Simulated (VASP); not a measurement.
# Vibrational modes of EuCd₂As₂

EuCd₂As₂, trigonal, space group P3̄m1 (No. 164). Drawn are two of the zone-centre modes. The arrows give direction and relative size of each atom's displacement. Modes computed with PBEsol in VASP (9 × 9 × 6 k-points), at the computed lattice constants.

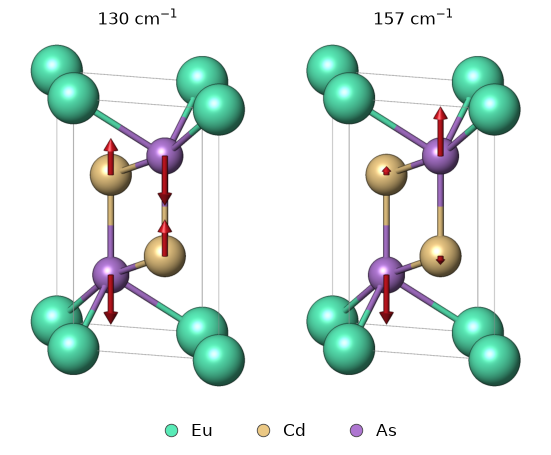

- The mode at 130 cm⁻¹: As has 55 % of the kinetic energy.
- The mode at 157 cm⁻¹: the Eu atom stays at rest and the Cd atoms and the As atoms move.

The run is spin-polarised.

Measured cost: 16 min on 8 MPI ranks of Intel Xeon 6975P-C (Granite Rapids), shared host (VASP, finite displacements, PBEsol, spin-polarised, EuCd2As2, 5 atoms, k-mesh 9×9×6, cutoff 450 eV).
